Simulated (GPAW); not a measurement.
# Near-edge structure at the K K edge of K2S (Fm-3m), part 2 of 3

Aim: the near-edge shape at the K K edge of K2S (Fm-3m), and what the core hole does to it.

GPAW 26.7.0; X-ray absorption from dipole matrix elements to empty bands, plane-wave PAW LDA.

So far. Step 2 (Ground state of the crystal): The mesh shows a gap of 2.12 eV, so the hole is first treated in a charged cell, without the excited electron. Step 3 (Spectrum without a core hole, K atom 1): Main maxima below 30 eV (height): 1.6 eV (0.59), 5.3 eV (1.86), 11.8 eV (1.83), 16.3 eV (1.28) and 23.6 eV (1.21). A K edge sees empty p states on the absorber.

### Step 5. Spectrum with FCH, K atom 1

The holes are 7.4 Å apart. In GPAW the data set carries the hole's charge, so charge=0 means a charged cell and charge=-1 a neutral one. The excited electron is left out and a uniform background balances the charge. After the field has converged, empty bands are computed with the density fixed and the dipole matrix elements are summed.

File xas.py:

```python
import numpy as np
from ase import Atoms
from ase.parallel import parprint, paropen
from gpaw import GPAW, PW, FermiDirac, Mixer, MixerDif, setup_paths
from gpaw.test import gen
setup_paths.insert(0, '.')
gen('K', name='fch1s', xcname='LDA', corehole=(1, 0, 1), write_xml=True)
from gpaw.mpi import world
world.barrier()

atoms = Atoms('K8S4',
    cell=[[-7.391, 0, 0],
     [0, 0, 7.391],
     [0, 7.391, 0]],
    scaled_positions=[[0.25, 0.75, 0.75],
     [0.25, 0.25, 0.25],
     [0.75, 0.75, 0.25],
     [0.75, 0.25, 0.75],
     [0.75, 0.25, 0.25],
     [0.75, 0.75, 0.75],
     [0.25, 0.25, 0.75],
     [0.25, 0.75, 0.25],
     [0, 0, 0],
     [0, 0.5, 0.5],
     [0.5, 0, 0.5],
     [0.5, 0.5, 0]],
    pbc=True)
atoms.calc = calc = GPAW(legacy_gpaw=True, mode=PW(430), xc='LDA', setups={0: 'fch1s'},
    kpts={'size': (3, 3, 3), 'gamma': True}, occupations=FermiDirac(0.02),
    charge=0, mixer=Mixer(0.1, 5, 50), maxiter=150,
    convergence={'density': 0.0001}, txt='scf.txt')
energy = atoms.get_potential_energy() + calc.get_reference_energy()
ef = calc.get_fermi_level()
out = dict(energy=energy, fermi=ef, forces=atoms.get_forces().tolist())
parprint(f'all-electron energy {energy:.4f} eV, Fermi level {ef:.4f} eV')
ev = np.array([[calc.get_eigenvalues(k, s) for k in range(len(calc.get_ibz_k_points()))] for s in range(calc.get_number_of_spins())])
out['homo'], out['lumo'], out['counts'] = ev[ev < ef].max(), ev[ev > ef].min(), sorted(set((ev < ef).sum((0, 2)).tolist()))
out['filled'] = (ev[:, 0] < ef).sum(1).tolist()

from ase.units import Ha
from gpaw.xas import dipole_matrix_elements
nb = int(calc.get_number_of_electrons() / 2) + 242
top, nb = nb, nb + 8 + nb // 12
nscf = calc.fixed_density(kpts={'size': (3, 3, 3), 'gamma': True}, nbands=nb,
    convergence={'bands': top, 'eigenstates': 1e-5}, maxiter=60, txt='nscf.txt')
cell = atoms.cell.array
ops = [cell.T @ U.T @ np.linalg.inv(cell.T) for U in nscf.wfs.kd.symmetry.op_scc]
filled = [48]  # bands filled in the ground state, by spin
E = np.arange(-6, 34, 0.1)
fwhm = np.interp(E, [4, 25], [0.9, 3.5])
Y, X, zero, highest = 0, 0, 1e9, 1e9
for spin in range(nscf.get_number_of_spins()):
    wfs = nscf.wfs
    A = dipole_matrix_elements(wfs.setups[0])
    eps = np.zeros((wfs.kd.nibzkpts, nb))
    d = np.zeros((3, A.shape[1], wfs.kd.nibzkpts, nb), complex)
    for kpt in wfs.kpt_u:
        if kpt.s == spin and 0 in kpt.P_ani:
            eps[kpt.k] = kpt.eps_n * Ha
            d[:, :, kpt.k] = (kpt.weight * wfs.nspins / 2) ** 0.5 * np.inner(A, kpt.P_ani[0])
    world.sum(eps)
    world.sum(d)
    T = np.einsum('amkn,bmkn->abkn', d, d.conj()).real
    T = sum(np.einsum('ai,ijkn,bj->abkn', R, T, R) for R in ops) / len(ops)
    empty = np.ones_like(eps, bool) & (np.arange(nb) >= filled[spin])
    zero, highest = min(zero, eps[empty].min()), min(highest, eps[:, top - 1].min())
    lines = [(eps, T, empty)] if spin == 0 else lines + [(eps, T, empty)]
for eps, T, empty in lines:
    f = np.einsum('aakn->akn', T).reshape(3, -1)
    x = eps.ravel() - zero
    w = np.interp(x, E, fwhm) / 2.35482
    g = np.exp(-0.5 * ((E[:, None] - x) / w) ** 2) / (w * (2 * np.pi) ** 0.5)
    Y = Y + (f * empty.ravel()) @ g.T
    X = X + (f * ~empty.ravel()) @ g.T
out.update(E=E.round(2).tolist(), xas=Y.tolist(), xes=X.tolist(), zero=zero, valid=highest - zero, nk=len(eps), nb=nb)
for i in range(0, len(E), 10):
    parprint(f'{E[i]:7.2f}', *(f'{v:10.3e}' for v in Y[:, i]))
import json
with paropen('out.json', 'w') as f:
    json.dump(out, f)
```

Run with:

```sh
$ OMP_NUM_THREADS=1 mpirun -n 4 gpaw python xas.py
```

Numbers of over 12 decimals in the logs are rounded to 6 here.

What it wrote:

```text
Input parameters:
  convergence: {density: 0.0001}
  kpts: {gamma: True,
         size: (3, 3, 3)}
  maxiter: 150
  mixer: {backend: pulay,
          beta: 0.1,
          method: separate,
          nmaxold: 5,
          weight: 50}
  mode: {ecut: 430.0,
         name: pw}
  occupations: {fixmagmom: False,
                name: fermi-dirac,
                width: 0.02}
  setups: {0: fch1s}

Initialize ...

[... PAW data sets ...]

Reference energy: -170404.506562  # eV

Spin-paired calculation

[... convergence settings ...]
Symmetries present (total): 6
  [... symmetry matrices ...]

27 k-points: 3 x 3 x 3 Monkhorst-Pack grid
6 k-points in the irreducible part of the Brillouin zone
       k-points in crystal coordinates                weights
   0:     0.00000000    0.00000000    0.00000000          1/27
   1:     0.33333333   -0.33333333   -0.33333333          2/27
   2:     0.33333333    0.00000000   -0.33333333          6/27
   3:     0.33333333    0.00000000    0.00000000          6/27
   4:     0.33333333    0.33333333    0.00000000          6/27
   5:     0.33333333    0.33333333    0.33333333          6/27

Wave functions: Plane wave expansion
  Cutoff energy: 430.000 eV
  Number of coefficients (min, max): 8156, 8217
  Pulay-stress correction: 0.000000 eV/Ang^3 (de/decut=0.000000)
  Using FFTW library
  Wavefunction extrapolation:
    Improved wavefunction reuse through dual PAW basis

Occupation numbers: Fermi-Dirac:
  width: 0.0200  # eV

Eigensolver
   Davidson(niter=2)

Densities:
  Coarse grid: 36*36*36 grid
  Fine grid: 72*72*72 grid
  Total Charge: 1.000000

Density mixing:
  Method: separate
  Backend: pulay
  Linear mixing parameter: 0.1
  old densities: 5
  Width of damping distribution: 1.1
  Damping of long wavelength oscillations: 50

[... Hamiltonian set-up ...]
Number of atoms: 12
Number of atomic orbitals: 56
Number of bands in calculation: 56
Number of valence electrons: 96
Bands to converge: occupied

... initialized

Initializing position-dependent things.

Density initialized from atomic densities
Creating initial wave functions:
  56 bands from LCAO basis set

           K       K

        K        K
                       S
           K       K

            S
        K        K
              S

                    S

Atomic positions and initial magnetic moments

Positions:
   0 K     -1.847750    5.543250    5.543250    ( 0.0000,  0.0000,  0.0000)
   1 K     -1.847750    1.847750    1.847750    ( 0.0000,  0.0000,  0.0000)
   2 K     -5.543250    1.847750    5.543250    ( 0.0000,  0.0000,  0.0000)
   3 K     -5.543250    5.543250    1.847750    ( 0.0000,  0.0000,  0.0000)
   4 K     -5.543250    1.847750    1.847750    ( 0.0000,  0.0000,  0.0000)
   5 K     -5.543250    5.543250    5.543250    ( 0.0000,  0.0000,  0.0000)
   6 K     -1.847750    5.543250    1.847750    ( 0.0000,  0.0000,  0.0000)
   7 K     -1.847750    1.847750    5.543250    ( 0.0000,  0.0000,  0.0000)
   8 S      0.000000    0.000000    0.000000    ( 0.0000,  0.0000,  0.0000)
   9 S      0.000000    3.695500    3.695500    ( 0.0000,  0.0000,  0.0000)
  10 S     -3.695500    3.695500    0.000000    ( 0.0000,  0.0000,  0.0000)
  11 S     -3.695500    0.000000    3.695500    ( 0.0000,  0.0000,  0.0000)

Unit cell:
           periodic     x           y           z      points  spacing
  1. axis:    yes   -7.391000    0.000000    0.000000    36     0.2053
  2. axis:    yes    0.000000    0.000000    7.391000    36     0.2053
  3. axis:    yes    0.000000    7.391000    0.000000    36     0.2053

  Lengths:   7.391000   7.391000   7.391000
  Angles:   90.000000  90.000000  90.000000

Effective grid spacing dv^(1/3) = 0.2053

iter:   1   -59.901439
iter:   2   -57.372265   -1.29  -1.08
iter:   3   -53.908444   -1.04  -1.17
iter:   4   -53.674648   -1.83  -1.39
iter:   5   -53.624042   -2.06  -1.49
iter:   6   -53.601209   -2.08  -1.88
iter:   7   -53.526079   -2.54  -2.06
iter:   8   -53.523306   -4.07  -2.44
iter:   9   -53.534390c  -3.08  -2.58
iter:  10   -53.519640c  -3.47  -2.45
iter:  11   -53.519694c  -4.23  -3.17
iter:  12   -53.519567c  -5.49  -3.28
iter:  13   -53.519637c  -5.36  -3.46
iter:  14   -53.519562c  -5.76  -3.56
iter:  15   -53.519562c  -6.18  -3.87
iter:  16   -53.519571c  -6.00  -3.98
iter:  17   -53.519554c  -6.53  -3.95
iter:  18   -53.519555c  -6.78  -4.39c
iter:  19   -53.519554c  -7.45c -4.38c

Converged after 19 iterations.

Dipole moment: (0.363330, 0.363330, 0.363330) |e|*Ang

Energy contributions relative to reference atoms: (reference = -170404.506562)

Kinetic:        -25.336918
Potential:      +19.722956
External:        +0.000000
XC:             -42.610483
Entropy (-ST):   -0.000000
Local:           -5.295108
SIC:             +0.000000
--------------------------
Free energy:    -53.519554
Extrapolated:   -53.519554

Showing only first 2 kpts
 Kpt  Band  Eigenvalues  Occupancy
  0    46      1.19461    2.00000
  0    47      1.19461    2.00000
  0    48      3.16250    0.00000
  0    49      4.25148    0.00000

  1    46      1.09514    2.00000
  1    47      1.14052    2.00000
  1    48      4.58585    0.00000
[...]
Fermi level: 1.74316

Gap: 1.968 eV
Transition (v -> c):
  (s=0, k=0, n=47, [0.00, 0.00, 0.00]) -> (s=0, k=0, n=48, [0.00, 0.00, 0.00])
No difference between direct/indirect transitions

Forces in eV/Ang:
  0 K    -0.00000   -0.00000   -0.00000
  1 K    -0.00000    0.00000    0.00000
  2 K     0.00000    0.00000   -0.00000
  3 K     0.00000   -0.00000    0.00000
  4 K     0.00000    0.00000    0.00000
  5 K     0.00000   -0.00000   -0.00000
  6 K    -0.00000   -0.00000    0.00000
  7 K    -0.00000    0.00000   -0.00000
  8 S    -0.57119   -0.57119   -0.57119
  9 S    -0.57119    0.57119    0.57119
 10 S     0.57119    0.57119   -0.57119
 11 S     0.57119   -0.57119    0.57119
Scalar-relativistic atomic LDA calculation for K (Potassium, Z=19)
Core hole in 1s state (1s occupation: 1.0)
600 radial gridpoints.
|------------------------------------------------|
|------------------------------------------------|
[... the atom generator's iteration count ...]

Energy contributions:
-------------------------
Kinetic:     +469.366302
XC:           -26.651020
Potential:   -910.221085
-------------------------
Total:       -467.505804

state      eigenvalue         ekin         rmax
-----------------------------------------------
1s^1.0 :  -137.009401   178.002510        0.053
2s^2.0 :   -14.952275    30.996296        0.308
2p^6.0 :   -12.557947    30.837461        0.248
3s^2.0 :    -1.923222     6.111175        1.010
3p^6.0 :    -1.291340     5.210461        1.046
4s^1.0 :    -0.332521     0.861316        3.154
-----------------------------------------------
(units: Bohr and Hartree)

Generating PAW setup
Kinetic energy of the core from tauc = 426.649692
Cutoffs:
rc(s)=2.120
rc(p)=2.090
rc(d)=1.770
rc(vbar)=2.070
rc(comp)=2.090
rc(nct)=2.120

Kinetic energy of the core states: 425.019867
Charge: 1.0
Core electrons: 9.0
Valence electrons: 9.0
Pseudo-core charge: 0.000157
Shape function alpha=2.289
Pseudo-electron charge 6.225162
state    eigenvalue         norm
--------------------------------
3s(2) :    -1.923222     0.851849
4s(1) :    -0.332521     0.979351
3p(6) :    -1.291340     0.590326
*p    :    -0.291340
*d    :     0.000000
--------------------------------

Diagonalizing with gridspacing h=0.050

state   all-electron     PAW
-------------------------------
3s:      -1.923222    -1.923900
3p:      -1.291340    -1.292876
*d:                   -0.316348
*f:                   -0.033378
-------------------------------
all-electron energy -170458.0261 eV, Fermi level 1.7432 eV
[...]
31.00  8.176e-07  8.176e-07  8.176e-07
  32.00  8.044e-07  8.044e-07  8.044e-07
  33.00  8.057e-07  8.057e-07  8.057e-07
```

Wall time 2.5 min (4 MPI ranks of Arm Neoverse V2, shared host); peak memory 0.4 GiB; 10 min of CPU time.

The K K spectrum, K atom 1, full core hole (charged cell) (energy from the lowest empty level; intensity scaled to a mean of 1 over the first 20 eV):

```csv
E (eV),intensity
-2.0,0.00
-0.5,0.00
1.0,0.61
2.5,0.29
4.0,2.24
5.5,1.10
7.0,0.29
8.5,0.77
10.0,1.62
11.5,1.54
13.0,0.87
14.5,0.93
16.0,1.09
17.5,0.96
19.0,0.90
20.5,0.93
22.0,1.02
23.5,1.06
25.0,1.01
26.5,0.93
28.0,0.96
29.5,0.92
31.0,0.83
```

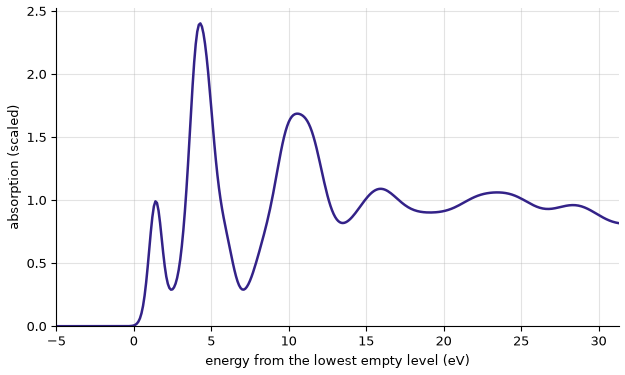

The K K edge, K atom 1, full core hole (charged cell): main maxima at 4.3, 10.6 and 15.9 eV.

Main maxima below 30 eV (height): 1.4 eV (0.99), 4.3 eV (2.40), 10.6 eV (1.69), 15.9 eV (1.09) and 23.5 eV (1.06). 

The hole costs E(hole) − E(ground) = 3608.56 eV, and the lowest empty level of the hole cell on the spectrum's mesh lies at 3.16 eV, which puts the zero at 3611.72 eV. One term is added: -19.73 eV, since the hole is spin-paired here and a spin-polarised one costs that much less in the free atom (computed apart). The photon energy is then 3591.99 eV. The tabulated edge of the element is 3608.4 eV. The functional and the charged cell's background leave an error in such absolute values: in the free atom LDA prices this hole 11.1 eV below PBE (computed apart), and PBE is itself good to a few eV.

### Step 6. Excitation energy, K atom 1

With the excited electron kept in the cell the system stays neutral, and the energy difference is an excitation energy by itself. In a small cell that electron takes up a good share of the lowest empty band, or all of one, which shifts the value from the true onset.

Changed against the first core-hole run: core hole to XCH, with the smearing that suits a partly filled band.

File scf.py:

```python
import numpy as np
from ase import Atoms
from ase.parallel import parprint, paropen
from gpaw import GPAW, PW, FermiDirac, Mixer, MixerDif, setup_paths
from gpaw.test import gen
setup_paths.insert(0, '.')
gen('K', name='fch1s', xcname='LDA', corehole=(1, 0, 1), write_xml=True)
from gpaw.mpi import world
world.barrier()

atoms = Atoms('K8S4',
    cell=[[-7.391, 0, 0],
     [0, 0, 7.391],
     [0, 7.391, 0]],
    scaled_positions=[[0.25, 0.75, 0.75],
     [0.25, 0.25, 0.25],
     [0.75, 0.75, 0.25],
     [0.75, 0.25, 0.75],
     [0.75, 0.25, 0.25],
     [0.75, 0.75, 0.75],
     [0.25, 0.25, 0.75],
     [0.25, 0.75, 0.25],
     [0, 0, 0],
     [0, 0.5, 0.5],
     [0.5, 0, 0.5],
     [0.5, 0.5, 0]],
    pbc=True)
atoms.calc = calc = GPAW(legacy_gpaw=True, mode=PW(430), xc='LDA', setups={0: 'fch1s'},
    kpts={'size': (3, 3, 3), 'gamma': True}, occupations=FermiDirac(0.04),
    charge=-1, mixer=Mixer(0.1, 5, 50), maxiter=150,
    convergence={'density': 0.0001}, txt='scf.txt')
energy = atoms.get_potential_energy() + calc.get_reference_energy()
ef = calc.get_fermi_level()
out = dict(energy=energy, fermi=ef, forces=atoms.get_forces().tolist())
parprint(f'all-electron energy {energy:.4f} eV, Fermi level {ef:.4f} eV')
ev = np.array([[calc.get_eigenvalues(k, s) for k in range(len(calc.get_ibz_k_points()))] for s in range(calc.get_number_of_spins())])
out['homo'], out['lumo'], out['counts'] = ev[ev < ef].max(), ev[ev > ef].min(), sorted(set((ev < ef).sum((0, 2)).tolist()))
out['filled'] = (ev[:, 0] < ef).sum(1).tolist()
import json
with paropen('out.json', 'w') as f:
    json.dump(out, f)
```

Run with:

```sh
$ OMP_NUM_THREADS=1 mpirun -n 4 gpaw python scf.py
```

What it wrote:

```text
Input parameters:
  charge: -1
  convergence: {density: 0.0001}
  kpts: {gamma: True,
         size: (3, 3, 3)}
  maxiter: 150
  mixer: {backend: pulay,
          beta: 0.1,
          method: separate,
          nmaxold: 5,
          weight: 50}
  mode: {ecut: 430.0,
         name: pw}
  occupations: {fixmagmom: False,
                name: fermi-dirac,
                width: 0.04}
  setups: {0: fch1s}

Initialize ...

[...]
3s(2) :    -1.923222     0.851849
4s(1) :    -0.332521     0.979351
3p(6) :    -1.291340     0.590326
*p    :    -0.291340
*d    :     0.000000
--------------------------------

Diagonalizing with gridspacing h=0.050

state   all-electron     PAW
-------------------------------
3s:      -1.923222    -1.923900
3p:      -1.291340    -1.292876
*d:                   -0.316348
*f:                   -0.033378
-------------------------------
all-electron energy -170454.0816 eV, Fermi level 4.1779 eV
[key lines of the parts left out:]
Converged after 26 iterations.
Dipole moment: (0.280864, 0.280864, 0.280864) |e|*Ang
Free energy:    -49.589156
Fermi level: 4.17795
```

Run time: 25 s. Hardware: 4 MPI ranks; peak memory 0.24 GiB; 1.7 min of CPU time.

The total-energy difference is 3612.50 eV. With the free-atom term of -19.73 eV for this edge, the photon energy is 3592.77 eV.

### Step 7. Reference energy of the cell

The cell and mesh change for the next run, so it gets a reference energy of its own.

File scf.py:

```python
import numpy as np
from ase import Atoms
from ase.parallel import parprint, paropen
from gpaw import GPAW, PW, FermiDirac, Mixer, MixerDif, setup_paths
from gpaw.test import gen
setup_paths.insert(0, '.')
gen('K', name='nch1s', xcname='LDA', corehole=(1, 0, 0), write_xml=True)
from gpaw.mpi import world
world.barrier()

atoms = Atoms('K2S',
    cell=[[0, 3.6955, 3.6955],
     [3.6955, 0, 3.6955],
     [3.6955, 3.6955, 0]],
    scaled_positions=[[0.75, 0.75, 0.75],
     [0.25, 0.25, 0.25],
     [0, 0, 0]],
    pbc=True)
atoms.calc = calc = GPAW(legacy_gpaw=True, mode=PW(430), xc='LDA', setups={0: 'nch1s'},
    kpts={'size': (4, 4, 4), 'gamma': True}, occupations=FermiDirac(0.02),
    charge=0, mixer=Mixer(0.1, 5, 50), maxiter=150,
    convergence={'density': 0.0001}, txt='scf.txt')
energy = atoms.get_potential_energy() + calc.get_reference_energy()
ef = calc.get_fermi_level()
out = dict(energy=energy, fermi=ef, forces=atoms.get_forces().tolist())
parprint(f'all-electron energy {energy:.4f} eV, Fermi level {ef:.4f} eV')
ev = np.array([[calc.get_eigenvalues(k, s) for k in range(len(calc.get_ibz_k_points()))] for s in range(calc.get_number_of_spins())])
out['homo'], out['lumo'], out['counts'] = ev[ev < ef].max(), ev[ev > ef].min(), sorted(set((ev < ef).sum((0, 2)).tolist()))
out['filled'] = (ev[:, 0] < ef).sum(1).tolist()
import json
with paropen('out.json', 'w') as f:
    json.dump(out, f)
```

What it wrote:

```text
Input parameters:
  convergence: {density: 0.0001}
  kpts: {gamma: True,
         size: (4, 4, 4)}
  maxiter: 150
  mixer: {backend: pulay,
          beta: 0.1,
          method: separate,
          nmaxold: 5,
          weight: 50}
  mode: {ecut: 430.0,
         name: pw}
  occupations: {fixmagmom: False,
                name: fermi-dirac,
                width: 0.02}
  setups: {0: nch1s}

Initialize ...

[...]
3s(2) :    -1.292727     0.968078
4s(1) :    -0.089213     0.996153
3p(6) :    -0.692304     0.721542
*p    :     0.307696
*d    :     0.000000
--------------------------------

Diagonalizing with gridspacing h=0.050

state   all-electron     PAW
-------------------------------
3s:      -1.292727    -1.293301
3p:      -0.692304    -0.693571
*d:                    0.006385
*f:                    0.053587
-------------------------------
all-electron energy -43516.6451 eV, Fermi level 1.6825 eV
[key lines of the parts left out:]
Converged after 14 iterations.
Dipole moment: (-0.000000, -0.000000, -0.000000) |e|*Ang
Free energy:    -10.721227
Fermi level: 1.68253
```

The job ended after 3.2 s (4 MPI ranks; peak memory 0.17 GiB; 13 s of CPU time).

Reference energy: -43516.645 eV with the cores included.

[end of part 2 of 3]

[Banner, clock and machine lines of the logs are left out without a mark of their own.]

[Logs are printed without paths, hosts, clocks, repeated set-up lines and the standing remarks that a program may print on its own settings, such as how far it seeks lower states.]

[Hosts, paths, dates, database ids (printed as entryN), source tags and the programs' standing remarks are cut or masked in the printed files.]

[Lists of maxima count a maximum above −3 eV only where it reaches 4 % of the highest in the window and stands out from its surroundings by 2 % of it (1.5 % where it reaches 55 %); shoulders and weaker maxima are passed over, and of the rest the first, up to two pre-edge ones and the few strongest are named.]
